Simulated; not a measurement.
# Cd on the Al site in AlAs: how the atoms around it move

Cd on the Al site in AlAs, a crystal with space group F4̄3m: charge state +1, in a supercell of 54 atoms. The atoms were relaxed with r²SCAN.

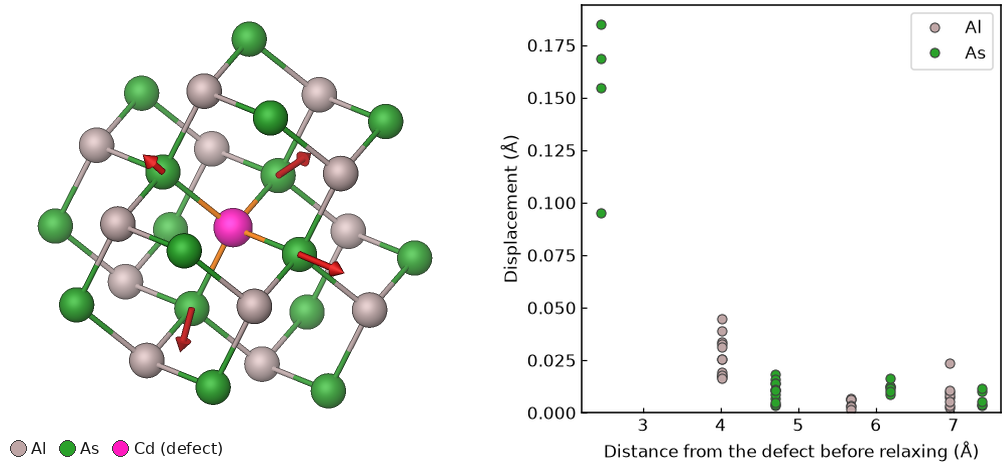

Left: the surroundings of the defect before relaxing, with arrows 8 times as long as the displacements. Right: how far each other atom moves.

The nearest neighbours of the Cd atom are four As. Their distance from it grows from 2.46 to 2.61 Å on average. They don't all do so alike: afterwards they lie between 2.55 and 2.65 Å away. The largest displacement of another atom is 0.19 Å; beyond 6.0 Å, half the shortest distance between a defect and its periodic image, no atom moves by more than 0.03 Å.

Measured cost: 24 min on 4 threads of Arm Neoverse V1, shared host (relaxation of atoms, r2SCAN, Al26CdAs27, 54 atoms, charge +1, k-mesh 2×2×2, cutoff 500 eV).
